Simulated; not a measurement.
# CH6GeTe: single points with varied inputs

Aim: run CH6GeTe under a spread of inputs, and see what each costs and gives.

Computed with an electronic-structure code, Gaussian basis. Level: the settings change from run to run.

**1. The relaxed structure**

The structure was relaxed beforehand with PBE0-D4 in a triple-zeta def2 set. Te takes a core potential in def2 sets; no spin-orbit term is included.

SMILES `C[Te][GeH3]`, 9 atoms, charge 0, spin multiplicity 1.

Atoms are counted from 1 here; the program's logs count them from 0.

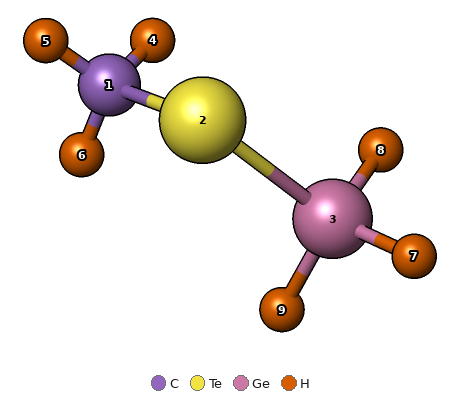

The geometry (carbon purple, tellurium yellow, germanium pink, hydrogen orange); atoms are numbered from 1 in the order of the file.

Geometry (Å):

```xyz
9
CH6GeTe
C    -0.7941    1.1895   -0.9888
Te    1.2691    0.6152   -0.8073
Ge    0.8083   -1.1658    0.9539
H    -1.3844    0.3409   -1.3261
H    -0.8314    1.9834   -1.7328
H    -1.1581    1.5623   -0.0344
H     2.1557   -1.8040    1.3189
H    -0.1471   -2.2356    0.3969
H     0.1704   -0.5324    2.2026
```

**2. LC-wPBE/x2c-TZVPPall**

This run has multiplicity 3, restricted open-shell orbitals, atoms shaken by 0.08 Å.

File in.yaml:

```yaml
crystal:
  periodic: [false, false, false]
  atoms:
    - {symbol: C, position_ang: [-0.884579, 1.019668, -1.034460]}
    - {symbol: Te, position_ang: [1.373511, 0.591664, -0.848779]}
    - {symbol: Ge, position_ang: [0.715694, -1.210352, 0.961494]}
    - {symbol: H, position_ang: [-1.311010, 0.140764, -1.231210]}
    - {symbol: H, position_ang: [-0.803830, 1.951700, -1.844325]}
    - {symbol: H, position_ang: [-1.172375, 1.475960, 0.017757]}
    - {symbol: H, position_ang: [2.137798, -1.742384, 1.323640]}
    - {symbol: H, position_ang: [-0.174401, -2.264812, 0.329888]}
    - {symbol: H, position_ang: [0.095932, -0.602431, 2.368376]}
basis:
  gaussian: {orbitals: x2c-TZVPPall}
magnetization: {spin_polarized: false, initial_magnetization: 2}
hamiltonian: {xc: {name: LC-wPBE}}
output: {forces: true}
```

On the command line:

```console
$ dft run in.yaml --threads 4 --pin off --events-out ev --progress --plain --max-ram 10444MiB
```

What it wrote, cut to the lines that bear on the results:

```text
Functional definition: LC-wPBE
  name "LC-wPBE"
  cite "Vydrov & Scuseria, J. Chem. Phys. 125, 234109 (2006) doi:10.1063/1.2409292"
  cite "Heyd & Scuseria, J. Chem. Phys. 120, 7274 (2004) doi:10.1063/1.1668634"
  cite "Ernzerhof & Perdew, J. Chem. Phys. 109, 3313 (1998) doi:10.1063/1.476928"
  cite "Perdew, Burke & Ernzerhof, Phys. Rev. Lett. 77, 3865 (1996) doi:10.1103/PhysRevLett.77.3865"
  parent pbe
[...]
1415 factors; their error is unknown
388 factors; integrals over basis functions are off by at most 2.1e-5 eV
[...]
mean field -243095.13097155 eV, -8933.5812874064 hartree, gradient 3.7e-5 eV, S^2 2.000000; 2 other end points of the search recorded, 0 dependent functions left out
[...]
reference -243095.13097155 eV, -8933.5812874067 hartree; 49, 47 occupied and 174, 176 virtual orbitals, 1415 factors
Total energy: -243095.13097155 eV, -8933.5812874067 hartree
Relativity: scalar
Atom 0 at    -0.884579     1.019668    -1.034460 Å, force     2.709478     7.195025     1.532062 eV/Å
Atom 1 at     1.373511     0.591664    -0.848779 Å, force     0.148302     0.484776    -0.427689 eV/Å
Atom 2 at     0.715694    -1.210352     0.961494 Å, force    -0.014384     0.585798     1.722339 eV/Å
Atom 3 at    -1.311010     0.140764    -1.231210 Å, force    -2.115046    -3.218684    -1.218542 eV/Å
Atom 4 at    -0.803830     1.951700    -1.844325 Å, force    -0.846379    -2.999711     2.013498 eV/Å
Atom 5 at    -1.172375     1.475960     0.017757 Å, force     0.418115    -1.082488    -2.234806 eV/Å
Atom 6 at     2.137798    -1.742384     1.323640 Å, force    -0.670758     0.007158    -0.160847 eV/Å
Atom 7 at    -0.174401    -2.264812     0.329888 Å, force    -0.079661    -0.261237     0.167202 eV/Å
Atom 8 at     0.095932    -0.602431     2.368376 Å, force     0.450334    -0.710636    -1.393217 eV/Å
Dipole moment:    -0.021804     0.068661    -0.117803 e Å
```

Run time: 11 s. Hardware: 4 threads of Arm Neoverse V2, shared host; peak memory 0.61 GiB.

Largest force 7.839 eV/Å, dipole 0.66 D.

**3. wB97/ANO-RCC-VTZP**

Options: a point charge of 2.00 e beside it, relativity set to none.

File in.yaml:

```yaml
crystal:
  periodic: [false, false, false]
  atoms:
    - {symbol: C, position_ang: [-0.794078, 1.189533, -0.988795]}
    - {symbol: Te, position_ang: [1.269120, 0.615190, -0.807314]}
    - {symbol: Ge, position_ang: [0.808308, -1.165802, 0.953864]}
    - {symbol: H, position_ang: [-1.384421, 0.340918, -1.326150]}
    - {symbol: H, position_ang: [-0.831356, 1.983424, -1.732822]}
    - {symbol: H, position_ang: [-1.158116, 1.562333, -0.034387]}
    - {symbol: H, position_ang: [2.155697, -1.803978, 1.318928]}
    - {symbol: H, position_ang: [-0.147089, -2.235598, 0.396863]}
    - {symbol: H, position_ang: [0.170436, -0.532419, 2.202614]}
basis:
  gaussian: {orbitals: ANO-RCC-VTZP, point_charges: [{charge: 2.00, position_ang: [4.824, -0.114, -0.810]}]}
hamiltonian: {xc: {name: wB97}, pseudopotentials: {relativity: none}}
output: {forces: true}
```

Launched as before.

What it wrote, cut to the lines that bear on the results:

```text
Functional definition: wB97
  name "wB97"
  cite "Chai & Head-Gordon, J. Chem. Phys. 128, 084106 (2008) doi:10.1063/1.2834918"
  cite "Becke, J. Chem. Phys. 107, 8554 (1997) doi:10.1063/1.475007"
[...]
  # The coefficients of nought are those of the uniform gas.
[...]
      + integral(e_c_pw_opposite_spin*poly(b97_u_opposite, 1, cos1, cos2, cos3, cos4))
1625 factors; their error is unknown
499 factors; integrals over basis functions are off by at most 5.7e-5 eV
[...]
mean field -231431.30956616 eV, -8504.9437567806 hartree, gradient 4.0e-5 eV, S^2 0.000000; 0 other end points of the search recorded, 0 dependent functions left out
[...]
reference -231431.30954026 eV, -8504.9437558286 hartree; 48, 48 occupied and 177, 177 virtual orbitals, 1625 factors
WARN: the results are in doubt because the basis set is contracted for relativity, which is off
Total energy: -231431.30954026 eV, -8504.9437558286 hartree
Atom 0 at    -0.794078     1.189533    -0.988795 Å, force     9.034128    -1.968880     0.248892 eV/Å
Atom 1 at     1.269120     0.615190    -0.807314 Å, force    -7.323825    -0.897143     2.110565 eV/Å
Atom 2 at     0.808308    -1.165802     0.953864 Å, force    -0.152761     1.551128    -1.424002 eV/Å
Atom 3 at    -1.384421     0.340918    -1.326150 Å, force     0.030287     0.342893     0.038307 eV/Å
Atom 4 at    -0.831356     1.983424    -1.732822 Å, force    -0.559620    -0.136824     0.229295 eV/Å
Atom 5 at    -1.158116     1.562333    -0.034387 Å, force    -0.024182    -0.018574    -0.337757 eV/Å
Atom 6 at     2.155697    -1.803978     1.318928 Å, force    -0.151300     0.285861    -0.247285 eV/Å
Atom 7 at    -0.147089    -2.235598     0.396863 Å, force     0.560429     0.487718     0.086783 eV/Å
Atom 8 at     0.170436    -0.532419     2.202614 Å, force     0.442223    -0.147650    -0.587195 eV/Å
Dipole moment:    -1.847955     0.000470     0.340997 e Å
In doubt: the basis set is contracted for relativity, which is off
```

Wall time 18 s (4 threads of Arm Neoverse V2, shared host); peak memory 0.77 GiB.

Largest force 9.250 eV/Å, dipole 9.03 D. The log holds a warning on this run.

**4. B2GP-PLYP/def2-TZVPD**

This run has high accuracy, the search for lower states set to off.

in.yaml: that of step 3 with these lines changed.

```diff
@@ -13,4 +13,6 @@
 basis:
-  gaussian: {orbitals: ANO-RCC-VTZP, point_charges: [{charge: 2.00, position_ang: [4.824, -0.114, -0.810]}]}
-hamiltonian: {xc: {name: wB97}, pseudopotentials: {relativity: none}}
+  gaussian: {orbitals: def2-TZVPD}
+hamiltonian: {xc: {name: B2GP-PLYP}}
+accuracy: high
+scf: {lower_state_search: off}
 output: {forces: true}
```

Same command.

What it wrote, cut to the lines that bear on the results:

```text
Functional definition: B2GP-PLYP
  name "B2GP-PLYP"
  cite "Karton, Tarnopolsky, Lamère, Schatz & Martin, J. Phys. Chem. A 112, 12868 (2008) doi:10.1021/jp801805p"
  cite "Becke, Phys. Rev. A 38, 3098 (1988) doi:10.1103/PhysRevA.38.3098"
  cite "Lee, Yang & Parr, Phys. Rev. B 37, 785 (1988) doi:10.1103/PhysRevB.37.785"
[...]
3582 factors; integrals over basis functions are off by at most 4.5e-9 eV
[...]
mean field -64915.89164287 eV, -2385.6150163037 hartree, gradient 4.0e-8 eV, S^2 0.000000; 0 other end points of the search recorded, 0 dependent functions left out
14 core orbitals not correlated: weight in the atoms' cores, before any rotation towards them, 1.000 or more for the frozen orbitals, at most 0.000 for the correlated occupied ones
reference -64915.89166603 eV, -2385.6150171549 hartree; 20, 20 occupied and 170, 170 virtual orbitals, 3582 factors
[...]
Atom 0 at    -0.794078     1.189533    -0.988795 Å, force    -0.127956     0.041355    -0.017120 eV/Å
Atom 1 at     1.269120     0.615190    -0.807314 Å, force     0.057846    -0.015003     0.003942 eV/Å
Atom 2 at     0.808308    -1.165802     0.953864 Å, force    -0.021662    -0.072597     0.072073 eV/Å
Atom 3 at    -1.384421     0.340918    -1.326150 Å, force     0.047577     0.082716     0.032453 eV/Å
Atom 4 at    -0.831356     1.983424    -1.732822 Å, force    -0.004061    -0.072300     0.068580 eV/Å
Atom 5 at    -1.158116     1.562333    -0.034387 Å, force     0.025733    -0.034366    -0.090092 eV/Å
Atom 6 at     2.155697    -1.803978     1.318928 Å, force    -0.095083     0.041945    -0.022846 eV/Å
Atom 7 at    -0.147089    -2.235598     0.396863 Å, force     0.070446     0.076025     0.042037 eV/Å
Atom 8 at     0.170436    -0.532419     2.202614 Å, force     0.047160    -0.047776    -0.089027 eV/Å
Dipole moment:    -0.230371     0.005247     0.035321 e Å
Checks for a lower state left out: starts, cluster_reference, orbital_swaps, neighbouring_geometries, increment
```

Wall time 42 s (4 threads of Arm Neoverse V2, shared host); peak memory 1.4 GiB.

Largest force 0.136 eV/Å, dipole 1.12 D.

**5. revPBE0/def2-mTZVP**

Options: atoms shaken by 0.08 Å.

File in.yaml:

```yaml
crystal:
  periodic: [false, false, false]
  atoms:
    - {symbol: C, position_ang: [-0.849144, 1.263127, -0.951424]}
    - {symbol: Te, position_ang: [1.286368, 0.669661, -0.805017]}
    - {symbol: Ge, position_ang: [0.773468, -1.188824, 0.910207]}
    - {symbol: H, position_ang: [-1.451296, 0.337918, -1.419463]}
    - {symbol: H, position_ang: [-0.822393, 1.896758, -1.646062]}
    - {symbol: H, position_ang: [-1.204053, 1.611501, -0.074090]}
    - {symbol: H, position_ang: [2.119757, -1.845277, 1.264395]}
    - {symbol: H, position_ang: [-0.313756, -2.231842, 0.380621]}
    - {symbol: H, position_ang: [0.154668, -0.426823, 2.208298]}
basis:
  gaussian: {orbitals: def2-mTZVP}
hamiltonian: {xc: {name: revPBE0}}
output: {forces: true}
```

The command is unchanged.

What it wrote, cut to the lines that bear on the results:

```text
Functional definition: revPBE0
  name "revPBE0"
  cite "Zhang & Yang, Phys. Rev. Lett. 80, 890 (1998) doi:10.1103/PhysRevLett.80.890"
  cite "Adamo & Barone, J. Chem. Phys. 110, 6158 (1999) doi:10.1063/1.478522"
  cite "Perdew, Burke & Ernzerhof, Phys. Rev. Lett. 77, 3865 (1996) doi:10.1103/PhysRevLett.77.3865"
[...]
1149 factors; integrals over basis functions are off by at most 1.0e-3 eV
[...]
mean field -64942.96097313 eV, -2386.6097958426 hartree, gradient 8.0e-5 eV, S^2 0.000000; 0 other end points of the search recorded, 0 dependent functions left out
[...]
reference -64942.96101338 eV, -2386.6097973217 hartree; 34, 34 occupied and 75, 75 virtual orbitals, 1149 factors
Total energy: -64942.96101338 eV, -2386.6097973217 hartree
Atom 0 at    -0.849144     1.263127    -0.951424 Å, force     0.486609    -8.605341     0.983286 eV/Å
Atom 1 at     1.286368     0.669661    -0.805017 Å, force    -0.673151    -0.108230     0.159672 eV/Å
Atom 2 at     0.773468    -1.188824     0.910207 Å, force    -0.904229     0.431687     0.601946 eV/Å
Atom 3 at    -1.451296     0.337918    -1.419463 Å, force     1.237903     1.976427     1.506796 eV/Å
Atom 4 at    -0.822393     1.896758    -1.646062 Å, force     0.079229     5.630395    -5.544413 eV/Å
Atom 5 at    -1.204053     1.611501    -0.074090 Å, force    -1.229010     0.968273     2.885470 eV/Å
Atom 6 at     2.119757    -1.845277     1.264395 Å, force    -0.083000    -0.102776     0.023844 eV/Å
Atom 7 at    -0.313756    -2.231842     0.380621 Å, force     0.644586     0.505395     0.247758 eV/Å
Atom 8 at     0.154668    -0.426823     2.208298 Å, force     0.441063    -0.695831    -0.864359 eV/Å
Dipole moment:    -0.205481    -0.002036    -0.002281 e Å
```

Wall time 1.6 s (4 threads of Arm Neoverse V2, shared host).

Largest force 8.675 eV/Å, dipole 0.99 D.

**6. r2SCAN0/def2-mTZVP**

Set apart from the defaults: density fitting with def2-universal-jkfit, D3(BJ) dispersion.

File in.yaml:

```yaml
crystal:
  periodic: [false, false, false]
  atoms:
    - {symbol: C, position_ang: [-0.794078, 1.189533, -0.988795]}
    - {symbol: Te, position_ang: [1.269120, 0.615190, -0.807314]}
    - {symbol: Ge, position_ang: [0.808308, -1.165802, 0.953864]}
    - {symbol: H, position_ang: [-1.384421, 0.340918, -1.326150]}
    - {symbol: H, position_ang: [-0.831356, 1.983424, -1.732822]}
    - {symbol: H, position_ang: [-1.158116, 1.562333, -0.034387]}
    - {symbol: H, position_ang: [2.155697, -1.803978, 1.318928]}
    - {symbol: H, position_ang: [-0.147089, -2.235598, 0.396863]}
    - {symbol: H, position_ang: [0.170436, -0.532419, 2.202614]}
basis:
  gaussian: {orbitals: def2-mTZVP, fitting: {mean_field: def2-universal-jkfit}}
hamiltonian: {xc: {name: r2SCAN0}, dispersion: d3bj}
output: {forces: true}
```

Launched as before.

What it wrote, cut to the lines that bear on the results:

```text
Warning: the engine holds no damping parameters fitted to this dispersion correction and functional, so the run takes those fitted to r2scan0 beside the three-body term, which d3bj leaves out (hamiltonian.dispersion, under Limitations)
Functional definition: r2SCAN0
  name "r2SCAN0"
  cite "Bursch, Neugebauer, Ehlert & Grimme, J. Chem. Phys. 156, 134105 (2022) doi:10.1063/5.0086040"
  cite "Furness, Kaplan, Ning, Perdew & Sun, J. Phys. Chem. Lett. 11, 8208 (2020) doi:10.1021/acs.jpclett.0c02405"
  cite "Furness, Kaplan, Ning, Perdew & Sun, J. Phys. Chem. Lett. 11, 9248 (2020) doi:10.1021/acs.jpclett.0c03077"
  parent r2scan
[...]
667 factors; integrals over basis functions are off by at most 6.2e-1 eV
[...]
mean field -64947.33243904 eV, -2386.7704442515 hartree, gradient 1.1e-5 eV, S^2 0.000000; 0 other end points of the search recorded, 0 dependent functions left out
[...]
reference -64947.33244883 eV, -2386.7704446114 hartree; 34, 34 occupied and 75, 75 virtual orbitals, 667 factors
Total energy: -64947.40103611 eV, -2386.7729651477 hartree
Atom 0 at    -0.794078     1.189533    -0.988795 Å, force    -0.141326     0.037509    -0.011132 eV/Å
Atom 1 at     1.269120     0.615190    -0.807314 Å, force     0.061701    -0.046303     0.032798 eV/Å
Atom 2 at     0.808308    -1.165802     0.953864 Å, force    -0.017471    -0.037200     0.037961 eV/Å
Atom 3 at    -1.384421     0.340918    -1.326150 Å, force     0.071750     0.154418     0.052982 eV/Å
Atom 4 at    -0.831356     1.983424    -1.732822 Å, force    -0.026182    -0.123754     0.121074 eV/Å
Atom 5 at    -1.158116     1.562333    -0.034387 Å, force     0.033077    -0.053633    -0.165716 eV/Å
Atom 6 at     2.155697    -1.803978     1.318928 Å, force    -0.108140     0.046976    -0.025299 eV/Å
Atom 7 at    -0.147089    -2.235598     0.396863 Å, force     0.075898     0.078025     0.049632 eV/Å
Atom 8 at     0.170436    -0.532419     2.202614 Å, force     0.050693    -0.056039    -0.092300 eV/Å
Dipole moment:    -0.246236     0.013323     0.030469 e Å
```

It took 2 s on 4 threads of Arm Neoverse V2, shared host.

Largest force 0.178 eV/Å, dipole 1.19 D.

[end of part 1 of 2]
